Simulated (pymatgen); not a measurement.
# FeS₂: X-ray powder diffraction

FeS₂ is cubic, space group Pa3̄ (No. 205). What is shown is a simulation from the crystal structure: Cu Kα radiation (1.5418 Å), from 5° to 85°, kinematic theory, the atoms at rest. Lines under 0.5 % of the strongest are left out. Each line is drawn as a peak 0.32° wide.

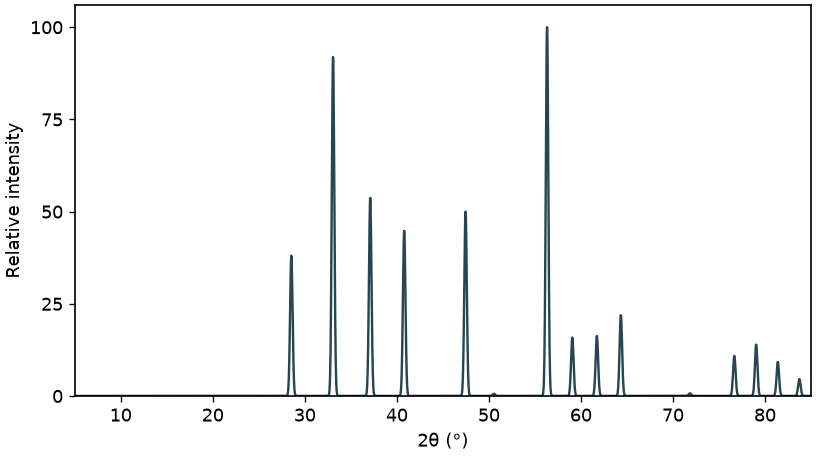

## Read from the plot

1. Which spacing of lattice planes gives the strongest line?
2. Where would the line at 47.47° stand with Mo Kα radiation (0.71073 Å)?
3. The line at 47.47° is (220). How long is the edge of the cubic cell?

## Answers

1. d = λ / (2 sin θ) = 1.5418 / (2 × sin 28.160°) = 1.633 Å; the planes are (311).
2. The spacing stays at 1.915 Å, so sin θ = 0.71073 / (2 × 1.915) = 0.1855 and 2θ = 21.4°.
3. a = d√8 = 1.915 × 2.828 = 5.42 Å.

Run time: 1.1 s on 1 thread of Arm Neoverse V2, shared host (pymatgen, X-ray powder pattern, FeS2).
